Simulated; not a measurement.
## Two runs on BN

System: BN (C2, 2 atoms in the cell).
Method of run 1: DFT LDA, scalar-relativistic, plane waves, PAW, PAW set soft_1, no spin polarisation.

The structure derives from a Materials Project entry. Text and figures count atoms from 1; the logs count them from 0 in places.

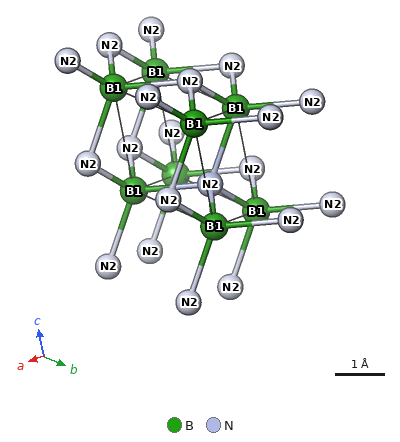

Figure 1. The structure (ball-and-stick view of the reduced cell, seen slightly off an axis; neighbours outside the cell are drawn fainter; atoms are numbered from 1 in the order of the input).

### Input file, run 1
```yaml
crystal:
  lattice:
    - [-0.2684996657, 1.8317047197, 1.7899977716]
    - [1.7899977716, -0.2684996657, 1.7899977716]
    - [1.5214981059, 1.5632050539, 0.0]
  atoms:
    - { symbol: B, position: [0.0, 0.0, 0.0] }
    - { symbol: "N", position: [0.75, 0.75, 0.75] }
basis:
  ecutwfc: 520.0
kpoints:
  mp_grid: { grid: [12, 12, 12] }
hamiltonian:
  xc: lda
  pseudopotentials: { kind: paw, paw: { folder: soft_1 } }
scf:
  occupations: { method: gaussian, width: 0.05 }
output:
  forces: true
  stress: true
  eigenvalues: true
```

Command:
```bash
dft run input.yaml --threads 1 --pin off --max-ram 2048MiB --backend cpu --events-out ev --progress --plain --runs-dir out
```

Hardware: 1 thread of Arm Neoverse N1, 98 GiB of memory available, shared host.

### Output, shortened to warnings, some set-up lines, iterations and results (run 1)
```
Warning: [file] the record states the generating functional pbe (its physics header spells it `PBE`), which answers neither for hamiltonian.xc's functional nor for the lda family's — results may be inconsistent (PPs are generated against a specific XC)
Warning: [file] the record states the generating functional pbe (its physics header spells it `PBE`), which answers neither for hamiltonian.xc's functional nor for the lda family's — results may be inconsistent (PPs are generated against a specific XC)
Basis set: ecut = 520 eV, 311 PW (Γ)
Symmetry: 2 space group operations
k-points: 476 of 1728 (time reversal used)
Initial density: superposition of atomic densities (chi_scale 0.1, normalization cell, long waves kept (reshape's long-wave potential 0.00 eV rms))
[...]
SCF iter   1: F=—  HF=-526.084608 eV  |F-HF|=—  |Δ(HF+E_count)|=         —  Δρ=1.76e-1  dr2=2.94e0  ethr=3.10e-3  ⟨swp⟩=4.3  Hψ=24783  notcnv=0
SCF iter   2: F=—  HF=-525.047383 eV  |F-HF|=—  |Δ(HF+E_count)|=    1.04e0  Δρ=7.57e-2  dr2=3.72e-1  ethr=3.10e-3  ⟨swp⟩=2.2  Hψ=11486  notcnv=0
SCF iter   3: F=—  HF=-524.940551 eV  |F-HF|=—  |Δ(HF+E_count)|=   1.07e-1  Δρ=2.56e-2  dr2=4.36e-2  ethr=3.10e-3  ⟨swp⟩=2.3  Hψ=8052  notcnv=0
SCF iter   4: F=—  HF=-524.927722 eV  |F-HF|=—  |Δ(HF+E_count)|=   1.28e-2  Δρ=5.13e-3  dr2=9.02e-4  ethr=5.46e-4  ⟨swp⟩=3.0  Hψ=7637  notcnv=0
SCF iter   5: F=—  HF=-524.927732 eV  |F-HF|=—  |Δ(HF+E_count)|=   9.81e-6  Δρ=5.02e-4  dr2=8.01e-6  ethr=1.13e-5  ⟨swp⟩=1.0  Hψ=4405  notcnv=0
SCF iter   6: F=—  HF=-524.927735 eV  |F-HF|=—  |Δ(HF+E_count)|=   2.50e-6  Δρ=4.17e-5  dr2=5.33e-8  ethr=1.25e-9  ⟨swp⟩=3.6  Hψ=19154  notcnv=0
SCF iter   7: F=-524.927735 eV  HF=-524.927735 eV  |F-HF|=1.12e-10  |Δ(HF+E_count)|=   9.63e-9  Δρ=7.68e-6  dr2=1.33e-9  ethr=6.66e-10  ⟨swp⟩=2.0  Hψ=13113  notcnv=0
SCF 1 converged in 7 iterations: F = -524.927735 eV  dr2 = 1.33e-9
SCF converged after 7 iterations
Free energy (F): -524.927735 eV
Harris-Foulkes:  -524.927735 eV  (|F-HF|=1.12e-10)
Internal energy: -524.927735 eV  (E = F + TS)
E sigma→0 (E₀):  -524.927735 eV
Fermi energy:    12.700487 eV
--- Per-component energies (eV) ---
  E_band       = 27.643187
  E_kinetic    = 187.543282
  E_local      = -169.043972  (includes V_loc(G=0)·N_el)
  E_nonlocal   = 45.172336
  E_hartree    = 52.540394
  E_xc         = -93.092161
  E_vxc        = -115.573182  (∫ρ·V_xc dr)
  E_paw        = -192.163255  (= ΣΔE_a)
  E_vpaw       = -25.535960  (= ΣTr[D̂ρ^β])
  E_aug_tail   = -0.000043  (compensation charges beyond the density's cutoff)
  E_ewald      = -356.010195
  E_core_change = 0.125878  (= ΣΔE_core)
  E_smearing   = -0.000000  (= −TS)
  E_closure    = -0.000000  (closes the sum)
  Σ components = -524.927735   (vs F -524.927735, Δ=0.00e0)
--- Forces (eV/Å), atoms counted from 1 ---
  atom   1  B      0.00000000     0.00000000     0.98627795
  atom   2  N      0.00000000    -0.00000000    -0.98627367
  max |Σ_I F_I| component: 4.28e-6 eV/Å
--- Stress (GPa, compression-positive) ---
       51.660702     145.386982      -0.000000
      145.386982      40.302946      -0.000000
       -0.000000      -0.000000       9.487505
  P = ⅓ Tr σ = 33.8171 GPa (338.171 kbar)
```

The input of run 2 differs as follows (lines with − go, lines with + come):
```diff
-    - [-0.2684996657, 1.8317047197, 1.7899977716]
+    - [-0.2684996657, 1.7482908235, 1.7899977716]
-    - [1.5214981059, 1.5632050539, 0.0]
+    - [1.5214981059, 1.4797911578, 0.0]
```

Predict how the results change.

With the same functional and potentials, run 2 lies 142.1 meV per atom higher. The gap on the mesh goes from 0.48 to 0.13 eV. The pressure goes from 33.82 to 59.64 GPa. The largest force goes from 0.986 to 1.737 eV/Å. The volume per atom goes from 5.74 to 5.47 Å³. The number of SCF iterations is the same. The plane waves at Γ go from 311 to 297.

### Output, shortened to warnings, some set-up lines, iterations and results (run 2)
```
Warning: [file] the record states the generating functional pbe (its physics header spells it `PBE`), which answers neither for hamiltonian.xc's functional nor for the lda family's — results may be inconsistent (PPs are generated against a specific XC)
Warning: [file] the record states the generating functional pbe (its physics header spells it `PBE`), which answers neither for hamiltonian.xc's functional nor for the lda family's — results may be inconsistent (PPs are generated against a specific XC)
Basis set: ecut = 520 eV, 297 PW (Γ)
Symmetry: 2 space group operations
k-points: 476 of 1728 (time reversal used)
Initial density: superposition of atomic densities (chi_scale 0.1, normalization cell, long waves kept (reshape's long-wave potential 0.00 eV rms))
[...]
SCF iter   1: F=—  HF=-525.923816 eV  |F-HF|=—  |Δ(HF+E_count)|=         —  Δρ=1.89e-1  dr2=3.18e0  ethr=3.10e-3  ⟨swp⟩=4.4  Hψ=24945  notcnv=0
SCF iter   2: F=—  HF=-524.765784 eV  |F-HF|=—  |Δ(HF+E_count)|=    1.16e0  Δρ=7.78e-2  dr2=3.70e-1  ethr=3.10e-3  ⟨swp⟩=2.3  Hψ=11552  notcnv=0
SCF iter   3: F=—  HF=-524.656085 eV  |F-HF|=—  |Δ(HF+E_count)|=   1.10e-1  Δρ=2.61e-2  dr2=4.25e-2  ethr=3.10e-3  ⟨swp⟩=2.3  Hψ=8045  notcnv=0
SCF iter   4: F=—  HF=-524.643555 eV  |F-HF|=—  |Δ(HF+E_count)|=   1.25e-2  Δρ=5.14e-3  dr2=8.62e-4  ethr=5.31e-4  ⟨swp⟩=2.9  Hψ=7705  notcnv=0
SCF iter   5: F=—  HF=-524.643536 eV  |F-HF|=—  |Δ(HF+E_count)|=   1.90e-5  Δρ=4.66e-4  dr2=6.61e-6  ethr=1.08e-5  ⟨swp⟩=1.4  Hψ=4745  notcnv=0
SCF iter   6: F=—  HF=-524.643538 eV  |F-HF|=—  |Δ(HF+E_count)|=   2.00e-6  Δρ=4.78e-5  dr2=7.49e-8  ethr=1.25e-9  ⟨swp⟩=3.7  Hψ=19271  notcnv=0
SCF iter   7: F=-524.643538 eV  HF=-524.643538 eV  |F-HF|=7.12e-11  |Δ(HF+E_count)|=   2.38e-8  Δρ=8.34e-6  dr2=1.59e-9  ethr=9.36e-10  ⟨swp⟩=2.0  Hψ=13321  notcnv=0
SCF 1 converged in 7 iterations: F = -524.643538 eV  dr2 = 1.59e-9
SCF converged after 7 iterations
Free energy (F): -524.643538 eV
Harris-Foulkes:  -524.643538 eV  (|F-HF|=7.12e-11)
Internal energy: -524.643533 eV  (E = F + TS)
E sigma→0 (E₀):  -524.643536 eV
Entropy (-TS):   -0.000006 eV (-0.003 meV/atom)
Fermi energy:    13.728079 eV
--- Per-component energies (eV) ---
  E_band       = 32.203067
  E_kinetic    = 190.743742
  E_local      = -164.918241  (includes V_loc(G=0)·N_el)
  E_nonlocal   = 45.518432
  E_hartree    = 51.659820
  E_xc         = -93.822353
  E_vxc        = -116.512591  (∫ρ·V_xc dr)
  E_paw        = -192.542849  (= ΣΔE_a)
  E_vpaw       = -25.947809  (= ΣTr[D̂ρ^β])
  E_aug_tail   = -0.000046  (compensation charges beyond the density's cutoff)
  E_ewald      = -361.407916
  E_core_change = 0.125878  (= ΣΔE_core)
  E_smearing   = -0.000006  (= −TS)
  E_closure    = -0.000000  (closes the sum)
  Σ components = -524.643538   (vs F -524.643538, Δ=0.00e0)
--- Forces (eV/Å), atoms counted from 1 ---
  atom   1  B     -0.00000000    -0.00000000     1.73711319
  atom   2  N      0.00000000     0.00000000    -1.73711009
  max |Σ_I F_I| component: 3.10e-6 eV/Å
--- Stress (GPa, compression-positive) ---
       72.360361     172.189795      -0.000000
      172.189795      83.220762       0.000000
       -0.000000       0.000000      23.328491
  P = ⅓ Tr σ = 59.6365 GPa (596.365 kbar)
```

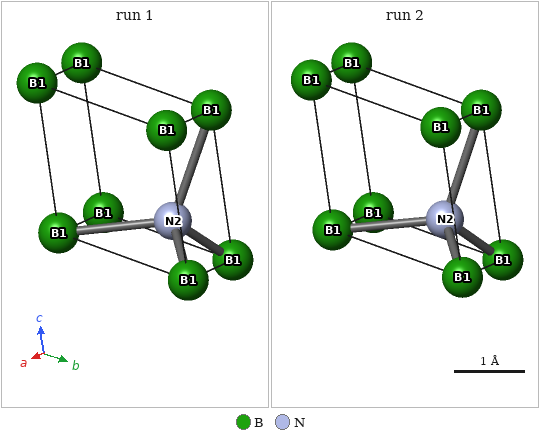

Figure 2. The two input geometries at one scale (ball-and-stick view of the reduced cell, seen slightly off an axis). The atoms keep their places relative to the cell (all moves are under 0.005 Å). The volume changes by −4.7 %, with a 2.181 → 2.122 Å (−2.7 %), b = c stay at 2.546 Å, β 65.5° → 64.5°, γ 65.5° → 64.5°. Among the contacts that change: B1–N2 1.721 → 1.696 Å.

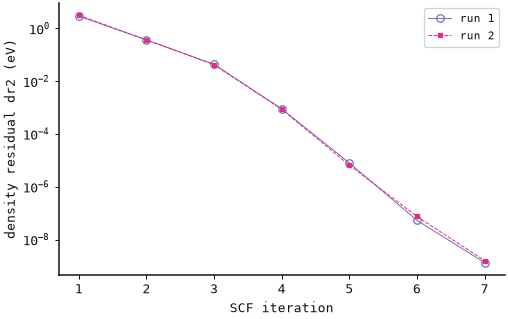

Figure 3. Convergence of the two runs: density residual dr2 against the SCF iteration. Run 1 takes 7 iterations in all, and run 2 takes 7.

### The two runs side by side

```tsv
quantity	run 1	run 2
outcome	converged	converged
free energy per atom (eV)	−262.4639	−262.3218
gap on the mesh (eV)	0.48	0.13
pressure (GPa)	33.82	59.64
volume per atom (Å³)	5.74	5.47
largest force (eV/Å)	0.986	1.737
SCF iterations	7	7
irreducible k-points	476	476
plane waves at Γ	311	297
wall time (shared host)	14 s	13 s
```

For both runs: Warnings: the PAW datasets were made with another functional.
